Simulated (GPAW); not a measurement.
# Bands by layer and vacuum level of monolayer TiSeS, part 3 of 4

How far below the vacuum do the levels of monolayer TiSeS lie, and where along the normal do they sit?

GPAW 26.7.0; DFT, PBEsol, PAW datasets of GPAW, plane waves, scalar-relativistic.

So far: Starting point; The crystal that the slab is cut from; Relaxing the atoms.

## Step 4: Layer-resolved bands, DOS and potential

The main run: bands along the zone's path, the DOS and the planar potential.

run.py reads:

```python
import json
import numpy as np
from ase import Atoms
from ase.parallel import paropen
from gpaw import GPAW, PW, FermiDirac, Mixer, MixerDif, setup_paths

setup_paths.insert(0, '.')
atoms = Atoms(['Se', 'Ti', 'S'],
              cell=[[3.401312, -0.0, 0.0], [-1.700656, 2.945622, 0.0], [0.0, 0.0, 17.920309]],
              scaled_positions=[[0.666668, 0.333336, 0.583449], [0.333332, 0.666665, 0.492471], [-0.0, -1e-06, 0.416868]],
              pbc=(True, True, False))
params = dict(mode=PW(420),
              xc='PBEsol',
              kpts={'size': (12, 12, 1), 'gamma': True},
              occupations=FermiDirac(0.05),
              nbands=-8,
              maxiter=200,
              txt='gs.txt',
              mixer=Mixer(0.05, 8, 80),
              poissonsolver={'dipolelayer': 'xy'})
atoms.calc = calc = GPAW(**params)
atoms.get_potential_energy()
ef = calc.get_fermi_level()
nk, ns = len(calc.get_ibz_k_points()), calc.get_number_of_spins()
out = dict(free=atoms.get_potential_energy(force_consistent=True), ef=ef, nel=calc.get_number_of_electrons(), cell=atoms.cell[:], frac=atoms.get_scaled_positions(wrap=False),
           eig=[[calc.get_eigenvalues(k, s) for k in range(nk)] for s in range(ns)], forces=atoms.get_forces(apply_constraint=False))
out['v'] = calc.get_electrostatic_potential().mean(axis=(0, 1))
out['site_potential'] = calc.get_atomic_electrostatic_potentials()
dos = calc.dos(shift_fermi_level=False)
e = ef + np.arange(-30, 12, 0.05)
out['e'], out['dos'] = e - ef, dos.raw_dos(e, width=0.15)
kpts = [[0.333333, 0.333333, 0.0], [0.316667, 0.316667, 0.0], [0.3, 0.3, 0.0], [0.283333, 0.283333, 0.0], ..., [0.35, 0.3, 0.0]]  # list cut here
bands = calc.fixed_density(kpts=kpts, symmetry='off', txt='bands.txt', convergence={'bands': -2})
out['band_e'] = [[bands.get_eigenvalues(k, s) for k in range(len(kpts))] for s in range(ns)]
bands.write('bands.gpw', mode='all')
with paropen('out.json', 'w') as f:
    json.dump(out, f, default=lambda a: a.tolist())
```

Run with:

```bash
> gpaw-setup -f PBEsol Se > setup.log
> gpaw-setup -f PBEsol Ti > setup.log
> gpaw-setup -f PBEsol S > setup.log
> OMP_NUM_THREADS=1 mpirun -n 4 gpaw python run.py > run.log
```

Numbers of over 12 decimals in the logs are rounded to 6 here.

The program printed:

```text
__  _  _
 | _ |_)|_||  |
 |__||  | ||/\| - 26.7.0

units:  Angstrom and eV
cores:  4
OpenMP: True

Versions:

Paths:

Git-hashes:

OMP_NUM_THREADS: 1

Environment variables:
  GPAW_CPUPY:          False
  GPAW_DEBUG:          False
  GPAW_MPI_BACKEND:    cgpaw
  GPAW_MPI_OPTIONS:    None
  GPAW_NO_C_EXTENSION: False
  GPAW_NO_GPU_MPI:     False
  GPAW_TRACE:          False
  GPAW_USE_GPUS:       False

Input parameters:
  mode=PW(ecut=420.0),
  kpts=MonkhorstPack(size=(12, 12, 1), gamma=True),
  maxiter=200,
  mixer=Pulay(name='pulay', nmaxold=8, beta=0.05, weight=80, sigma=0.015, g_ss=None),
  nbands=-8,
  occupations=Occupations(name='fermi-dirac', width=0.05, fixmagmom=False),
  poissonsolver=PoissonSolver(dipolelayer='xy'),
  xc=XC(name='PBEsol')

Diagonalizing LCAO Hamiltonian
Converting LCAO to pw mode

            Se
         Ti

       S

Atoms  # Å, Bohr magnetons
|   | symbol |         x |         y |         z |    initial magnetic moments |
|---|--------|-----------|-----------|-----------|-----------------------------|
| 0 |     Se |  1.700656 |  0.981882 | 10.455586 | ( 0.0000,  0.0000,  0.0000) |
| 1 |     Ti | -0.000002 |  1.963743 |  8.825232 | ( 0.0000,  0.0000,  0.0000) |
| 2 |      S |  0.000002 | -0.000003 |  7.470403 | ( 0.0000,  0.0000,  0.0000) |

Unit cell  # Å
| periodic |         x |         y |         z |   lengths |     angles |
|----------|-----------|-----------|-----------|-----------|------------|
|      yes |  3.401312 | -0.000000 |  0.000000 |  3.401312 |  90.000000 |
|      yes | -1.700656 |  2.945622 |  0.000000 |  3.401311 |  90.000000 |
|       no |  0.000000 |  0.000000 | 17.920309 | 17.920309 | 120.000005 |

Number of symmetries: 1
Symmetry operations  # r_c * U_cc + t_c -> r_c
|   | kind |            matrix            |
|---|------|------------------------------|
| 0 |  E   |  1, 0, 0,  0, 1, 0,  0, 0, 1 |

BZ-sampling:
  Number of BZ points: 144
  Number of IBZ points: 74

  Monkhorst-Pack size: [12, 12, 1]
  Monkhorst-Pack shift: [0.041667, 0.041667, 0.0]

K-points  # in reciprocal-cell coordinates
|     |                                coordinates |     weight |
|-----|--------------------------------------------|------------|
|   0 | ( -0.00000000,  -0.00000000,   0.00000000) | 0.00694444 |
|   1 | ( -0.00000000,   0.08333333,   0.00000000) | 0.01388889 |
|   2 | ( -0.00000000,   0.16666667,   0.00000000) | 0.01388889 |
|   3 | ( -0.00000000,   0.25000000,   0.00000000) | 0.01388889 |
|   4 | ( -0.00000000,   0.33333333,   0.00000000) | 0.01388889 |
|   5 | ( -0.00000000,   0.41666667,   0.00000000) | 0.01388889 |
|   6 | ( -0.00000000,   0.50000000,   0.00000000) | 0.00694444 |
|   7 | (  0.08333333,  -0.41666667,   0.00000000) | 0.01388889 |
|   8 | (  0.08333333,  -0.33333333,   0.00000000) | 0.01388889 |
|   9 | (  0.08333333,  -0.25000000,   0.00000000) | 0.01388889 |
| ... |                                            |            |
|  73 | (  0.50000000,   0.50000000,   0.00000000) | 0.00694444 |

Plane wave coefficients: 3535
Cutoff: 420.0 eV

Spin-components: 1 (collinear spins)
Bands:           20
Projectors:      16
Spin-degeneracy: 2
Datatype:        complex128

  Storage: CPU
  Wave functions: 83_235_200 bytes (20_808_800 per core)
  Projectors: 116_529_280 bytes (29_132_320 per core)

Parallelization:
  kpt:    4
  domain: 1
  band:   1

Density:
  Valence electrons: 24.0
  Components: 1
  Grid points: [18 18 90]
  Charge: 0.0  # |e|

Potential:
  Grid points: [18 18 90]

species:
  Se:
    name:    Selenium
    Z:       34.0
    valence: 6
    core:    28
    charge:  0.0  # [|e|]
    compensation charges:
      type: gauss
      rc: 0.27  # [Å]
      lmax: 2
    cutoffs:
      filter: 1.77  # [Å]
      core: 2.67  # [Å]
    projectors
    | kind |    occ | energy [eV] | rcut [Å] |
    |------|--------|-------------|----------|
    |   4s |  2.000 |     -17.281 |    0.847 |
    |   4p |  4.000 |      -6.511 |    1.005 |
    |    s |        |       9.930 |    0.847 |
    |    p |        |      20.700 |    1.005 |
    |    d |        |       0.000 |    0.847 |

    Using partial waves for Se as LCAO basis

  Ti:
    name:    Titanium
    Z:       22.0
    valence: 12
    core:    10
    charge:  0.0  # [|e|]
    compensation charges:
      type: gauss
      rc: 0.38  # [Å]
      lmax: 2
    cutoffs:
      filter: 2.23  # [Å]
      core: 1.02  # [Å]
    projectors
    | kind |    occ | energy [eV] | rcut [Å] |
    |------|--------|-------------|----------|
    |   3s |  2.000 |     -62.441 |    1.270 |
    |   4s |  2.000 |      -4.477 |    1.270 |
    |   3p |  6.000 |     -38.776 |    1.058 |
    |   4p |  0.000 |      -1.449 |    1.058 |
    |   3d |  2.000 |      -4.275 |    1.058 |
    |    d |        |      22.937 |    1.058 |

    Using partial waves for Ti as LCAO basis

  S:
    name:    Sulfur
    Z:       16.0
    valence: 6
    core:    10
    charge:  0.0  # [|e|]
    compensation charges:
      type: gauss
      rc: 0.24  # [Å]
      lmax: 2
    cutoffs:
      filter: 1.77  # [Å]
      core: 1.66  # [Å]
    projectors
    | kind |    occ | energy [eV] | rcut [Å] |
    |------|--------|-------------|----------|
    |   3s |  2.000 |     -17.192 |    0.974 |
    |   3p |  4.000 |      -6.978 |    0.979 |
    |    s |        |      10.020 |    0.974 |
    |    p |        |      20.234 |    0.979 |
    |    d |        |       0.000 |    0.900 |

    Using partial waves for S as LCAO basis

Reference energy: -100096.278583  # eV

eigensolver:
  PPCG
  Converge bands: occupied
  niter=2

density mixing:
  Pulay-Mixer
  Linear mixing parameters: 0.05
  Old densities: 8
  Fourier metric: weight=80, sigma=0.015

occupation numbers:
  Fermi-Dirac:
    width: 0.0500  # eV

<gpaw.new.pw.poisson.DipoleLayerPWPoissonSolver object at 0x4d9702fe7ad0>
xc functional:
  name: PBEsol with 2 nearest neighbor stencil

Initialization done in: 1.558 s

convergence criteria:
- Maximum [total energy] change in last 3 cyles: 0.0005 eV / valence electron
- Maximum integral of absolute [dens]ity change: 0.0001 electrons / valence electron
- Maximum integral of absolute [eigenst]ate change: 4e-08 eV^2 / valence electron
maximum number of iterations: 200

SCF iterations
|iter     |     time |      energy | eigst |  dens |
|---------|----------|-------------|-------|-------|
|iter:   1|       0s |  -19.559609 | +0.10 |       |
|iter:   2|       3s |  -19.417430 | -1.82 | -1.11 |
|iter:   3|       5s |  -19.082172 | -1.78 | -1.17 |
|iter:   4|       8s |  -19.025948 | -2.28 | -1.39 |
|iter:   5|      10s |  -18.990361 | -2.13 | -1.48 |
|iter:   6|      13s |  -19.013310 | -2.48 | -1.67 |
|iter:   7|      15s |  -19.007468 | -3.85 | -1.76 |
|iter:   8|      18s |  -18.987948 | -2.84 | -1.80 |
|iter:   9|      20s |  -18.988328 | -4.06 | -2.64 |
|iter:  10|      23s |  -18.987683c| -3.98 | -2.59 |
|iter:  11|      25s |  -18.987643c| -5.28 | -3.08 |
|iter:  12|      28s |  -18.987633c| -5.44 | -3.24 |
|iter:  13|      30s |  -18.987624c| -6.10 | -3.60 |
|iter:  14|      33s |  -18.987625c| -6.82 | -4.10c|
|iter:  15|      35s |  -18.987625c| -7.08 | -4.09c|
|iter:  16|      38s |  -18.987625c| -7.50c| -4.69c|

Converged in 16 steps
SCF loop duration: 40.179 s (2.511 s/step)
Energy contributions relative to reference atoms: (reference = -100096.278583)

Energy contributions:
  Kinetic:          22.564838
  Coulomb:         -24.096490
  Zero:              0.046139
  External:          0.000000
  Xc:              -17.498085
  Entropy:          -0.008053
  Spinorbit:         0.000000
  ----------------------------
  Free energy:     -18.991651
  Extrapolated:    -18.987625

dipole moment: (-16.422565, 9.481575, 0.004087)  # |e|*Ang

Fermi level: -1.551
Eigenvalues  # (at kpt = [-0.000, -0.000, 0.000])
| band index |      eig [eV] | occ [0-2] |
|------------|---------------|-----------|
|          0 |       -58.809 |     2.000 |
|        ... |               |           |
|          2 |       -35.128 |     2.000 |
|          3 |       -35.128 |     2.000 |
|          4 |       -15.381 |     2.000 |
|          5 |       -14.284 |     2.000 |
|          6 |        -6.349 |     2.000 |
|          7 |        -4.143 |     2.000 |
|          8 |        -4.143 |     2.000 |
|          9 |        -3.220 |     2.000 |
|         10 |        -1.041 |     0.000 |
|         11 |        -1.040 |     0.000 |
|         12 |        -0.994 |     0.000 |
|         13 |        -0.994 |     0.000 |
|         14 |        -0.546 |     0.000 |
|         15 |         2.222 |     0.000 |
|         16 |         2.222 |     0.000 |
|         17 |         3.297 |     0.000 |
|        ... |               |           |
|         19 |         4.287 |     0.000 |

No gap
No difference between direct/indirect transitions
vacuum-level: 3.921  # V
Workfunctions: 5.436, 5.508 eV (top, bottom)

Forces  # eV/Ang
|        x |        y |        z |
|----------|----------|----------|
|  0.00000 |  0.00000 |  0.00034 |  # Se   0
|  0.00001 | -0.00000 | -0.00002 |  # Ti   1
| -0.00001 |  0.00000 |  0.00170 |  # S    2

Force computation time: 0.139  # s
```

Wall time 63 s (4 MPI ranks of Arm Neoverse V1, shared host); 4.2 min of CPU time.

Numbers from this step:

```
DOS at the Fermi level : 0.903 states/eV/cell
```

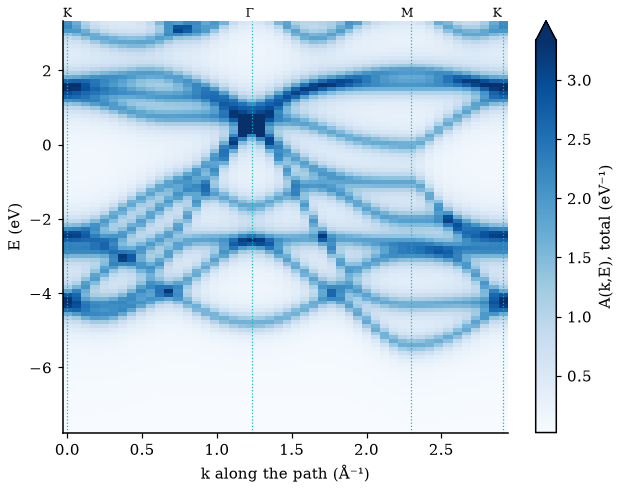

A(k,E), total over k along the path and E. Zero: Fermi level.

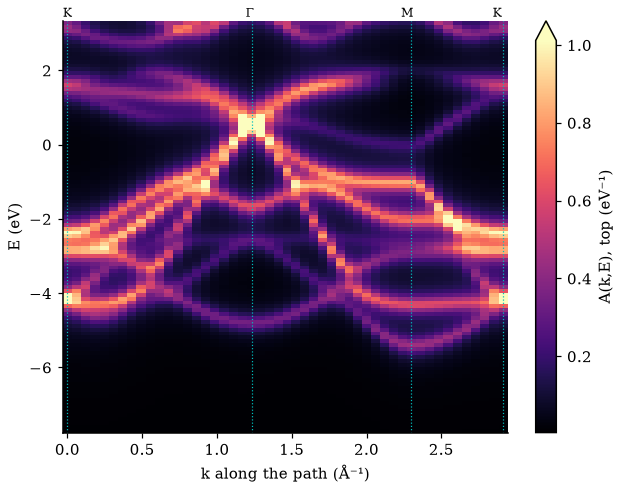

A(k,E), top over k along the path and E. Zero: Fermi level.

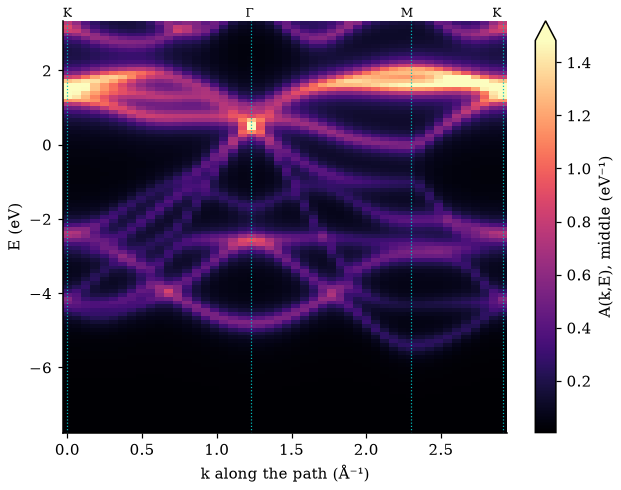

A(k,E), middle over k along the path and E. Zero: Fermi level.

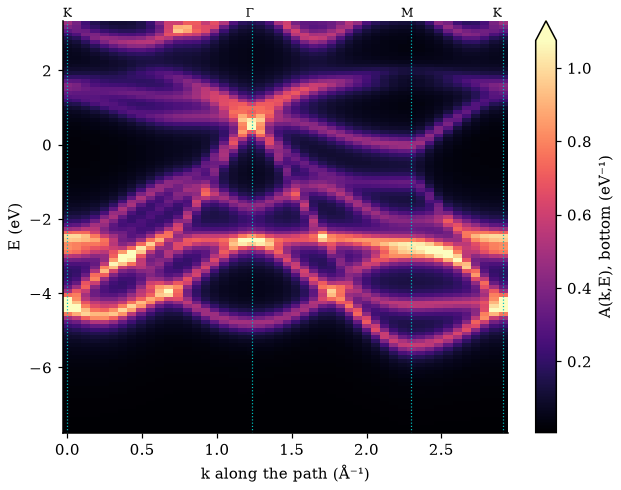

A(k,E), bottom over k along the path and E. Zero: Fermi level.

Peaks of A(k,E) at the labelled points: for each region the eleven nearest the zero at most, each over 6 % of that point's highest, and the highest may be left out; weight and spread sum the levels within three half widths or 0.3 eV, so near peaks share levels. Peaks of the spectral function, the first 40 of 65 rows:

```
point  weight on  E (eV)  A (1/eV)  weight near the peak  rms spread of levels (eV)
    K      total   -4.18     3.896                     3                      0.119
    K      total   -2.82     2.341                     3                       0.21
    K      total   -2.44     3.198                     3                       0.21
    K      total    1.56     3.593                     3                      0.151
    K      total    3.16      2.22                     2                      0.147
    K        top   -4.16     1.308                 0.816                      0.032
    K        top   -2.84     0.873                 1.024                       0.24
    K        top   -2.38      1.01                 1.024                       0.24
    K        top     1.6     0.578                 0.397                      0.104
    K        top    3.14     0.451                 0.363                      0.141
    K     middle   -4.16     0.563                 0.408                      0.112
    K     middle    -2.4     0.744                 0.532                      0.124
    K     middle    1.56     1.821                 1.576                      0.152
    K     middle    3.14     0.893                  0.73                      0.143
    K     bottom   -4.36     1.317                 1.058                      0.118
    K     bottom   -2.82     0.829                 0.908                      0.181
    K     bottom    -2.5     1.014                 0.908                      0.181
    K     bottom    1.58     0.416                 0.329                      0.145
    Γ      total    -4.8     1.636                     1                          0
    Γ      total    -2.6     3.294                     2                          0
    Γ      total   -1.68     1.803                     1                          0
    Γ      total    0.54     6.565                     5                       0.19
    Γ        top    -4.8     0.347                 0.213                          0
    Γ        top   -2.58     0.288                 0.157                          0
    Γ        top   -1.66     0.638                 0.383                          0
    Γ        top    0.56     1.741                 1.203                       0.14
    Γ     middle    -4.8     0.548                 0.337                          0
    Γ     middle    -2.6     0.941                 0.578                          0
    Γ     middle   -1.68     0.273                 0.133                          0
    Γ     middle    0.52     1.879                 1.409                       0.19
    Γ     bottom    -4.8     0.492                   0.3                          0
    Γ     bottom    -2.6     1.151                 0.707                          0
    Γ     bottom   -1.68     0.439                 0.234                          0
    Γ     bottom    0.56     1.288                 1.087                      0.211
    Γ     bottom    0.98     0.743                 1.087                      0.211
    M      total    -5.4     1.676                     1                          0
    M      total    -4.3     1.726                     1                          0
    M      total   -2.72     2.449                     2                      0.129
    M      total   -2.02     1.906                     1                          0
    M      total   -1.02     1.784                     1                          0
```

From the Fermi level. The planar mean, electrostatic potential by z:

```csv
z (Å),"planar mean, electrostatic potential (eV)"
0,5.47
1,5.51
2,5.51
3,5.51
4,5.51
5,5.49
6,5.10
7,-3.96
8,-7.16
9,-13.0
10,-8.36
11,-4.02
12,4.96
13,5.41
14,5.43
15,5.44
16,5.44
17,5.44
```

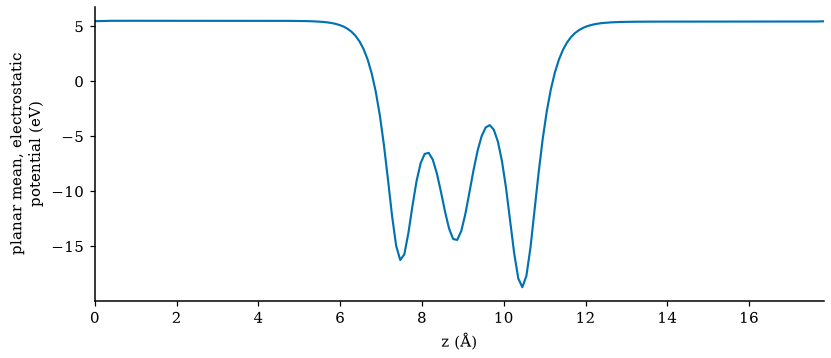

Planar mean, electrostatic potential, plotted against z.

The DOS has structure finer than the step of the table below, so its rows give means over 1 eV, whole bins alone (the curve runs from -15.1 to 5 eV). Peaks (eV: height): -12.2: 5.55, -4.2: 5.06, -2.8: 4.92, 0.7: 3.06, 1.6: 6.28, 3.0: 3.75, 3.7: 4.00.

The DOS by E, zero at the Fermi level; means over each step:

```csv
E (eV),DOS (states/eV/cell)
-14,0.206
-13,1.25
-12,2.55
-11,0
-10,0
-9,0
-8,0
-7,0
-6,0.0111
-5,1.18
-4,2.73
-3,3.58
-2,2.47
-1,1.77
0,0.975
1,2.44
2,2.84
3,2.30
4,1.70
```

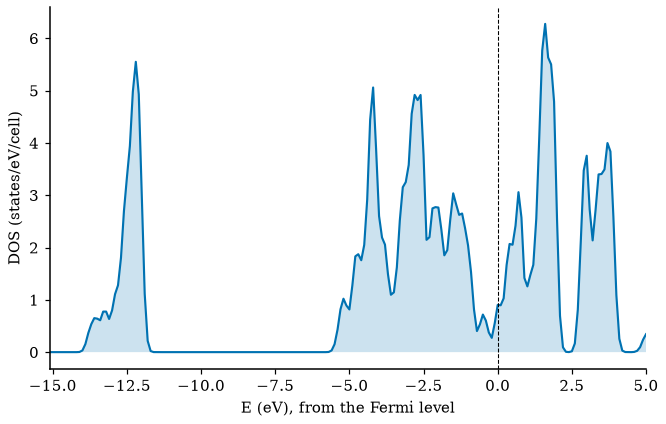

DOS against E.

Electrostatic potential energy averaged over the atom's compensation charge by atom:

| atom | electrostatic potential energy averaged over the atom's compensation charge (eV) |
| --- | --- |
| Se1 | -183 |
| Ti2 | -83 |
| S3 | -189 |

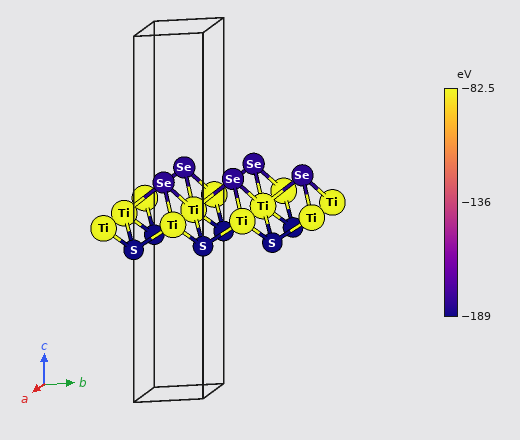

Atoms coloured by electrostatic potential energy averaged over the atom's compensation charge. 1×2×1 cells are drawn. Some periodic images of atoms are drawn too.

States with weight above 0.08 nearest the zero at K of the zone, within the window kept, -5.4 to 3.3 eV (levels that the program groups as degenerate share a row):

```csv
E (eV),"weight, total","weight, top","weight, middle","weight, bottom"
-4.41,1.00,0.01,0.10,0.61
-4.17,1.00,0.29,0.08,0.40
-4.14,1.00,0.51,0.23,0.05
-2.85,1.00,0.44,0.03,0.36
-2.50,1.00,0.09,0.17,0.52
-2.35,1.00,0.50,0.33,0.03
1.27,1.00,0.04,0.59,0.10
1.54,1.00,0.13,0.54,0.12
1.63,1.00,0.23,0.45,0.12
3.12,1.00,0.23,0.44,0.11
```

States with weight above 0.08 nearest the zero at Γ of the zone, within the window kept, -5.4 to 3.3 eV (levels that the program groups as degenerate share a row):

| E (eV) | weight, total | weight, top | weight, middle | weight, bottom |
| --- | --- | --- | --- | --- |
| -4.80 | 1.00 | 0.21 | 0.34 | 0.30 |
| -2.59 | 2.00 | 0.16 | 0.58 | 0.71 |
| -1.67 | 1.00 | 0.38 | 0.13 | 0.23 |
| 0.51 | 2.00 | 0.21 | 0.95 | 0.16 |
| 0.56 | 2.00 | 0.86 | 0.20 | 0.59 |
| 1.01 | 1.00 | 0.12 | 0.26 | 0.33 |

States with weight above 0.08 nearest the zero at M of the zone, within the window kept, -5.4 to 3.3 eV (levels that the program groups as degenerate share a row):

```csv
E (eV),"weight, total","weight, top","weight, middle","weight, bottom"
-5.40,1.00,0.27,0.15,0.34
-4.30,1.00,0.38,0.10,0.34
-2.94,1.00,0.17,0.26,0.38
-2.68,1.00,0.09,0.13,0.49
-2.02,1.00,0.42,0.23,0.19
-1.02,1.00,0.50,0.12,0.18
-0.02,1.00,0.11,0.32,0.29
1.60,1.00,0.01,0.78,0.03
1.99,1.00,0.06,0.64,0.06
```

The largest force component on a free atom is 0.002 eV/Å, so the atoms are at rest for these settings too.

(Part 3 of 4 ends here.)

[Logs are printed without paths, hosts, clocks, repeated set-up lines and the standing remarks that a program may print on its own settings, such as how far it seeks lower states.]

[Hosts, paths, dates, database ids (printed as entryN), source tags and the programs' standing remarks are cut or masked in the printed files.]

[Maps of the electrostatic potential energy from the unnamed code leave out the sawtooth potential of an applied field or a dipole correction, so their vacuum need not be flat; work functions include it.]
